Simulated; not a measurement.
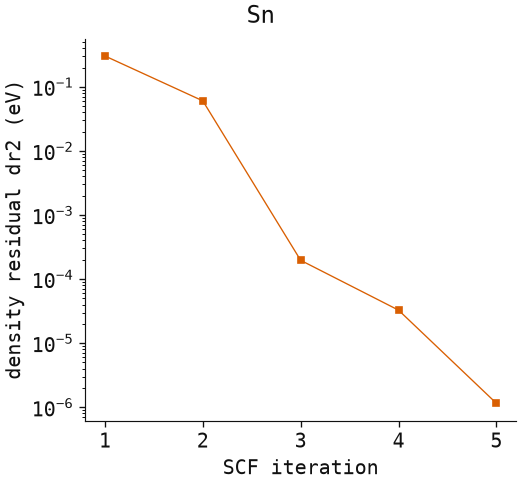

The plot shows the SCF iterations of a calculation: density residual dr2.

Sn (2 atoms in the cell), run with an electronic-structure code.

```
crystal:
  lattice:
    - [0.0, 3.2456, 3.2456]
    - [3.2456, 0.0, 3.2456]
    - [3.2456, 3.2456, 0.0]
  atoms:
    - { symbol: Sn, position: [0.5, 0.5, 0.5] }
    - { symbol: Sn, position: [0.75, 0.75, 0.75] }
  symmetry: { detect: false }
kpoints:
  mp_grid: { grid: [9, 9, 9] }
scf:
  occupations: { method: fermi_dirac, width: 0.03 }
hamiltonian:
  xc: pbe
  pseudopotentials: { kind: all_electron, lapw: { basis_error: 0.00025 } }
output:
  forces: true
  stress: true
  eigenvalues: true
basis:
  ecutwfc: 220
```

Run as:
```bash
dft run input.yaml --threads 1 --pin off --max-ram 2048MiB --backend cpu --events-out ev --progress --plain --runs-dir out
```

Question: Was self-consistency reached?

Answer: It was still iterating, at step 5, when the time limit ended it. The residual is still falling at the last step (down to 1.2 × 10⁻⁶).

Question: What is the residual at the start and at the end?

Answer: It starts near 0.3 and ends near 10⁻⁶ eV.

The run behind this (2 atoms in its input) was stopped at its time limit after 2.2 min of wall time on one thread of Arm Neoverse V2, with a peak memory of 1 GiB. The host was shared with other jobs. The program was a development build.
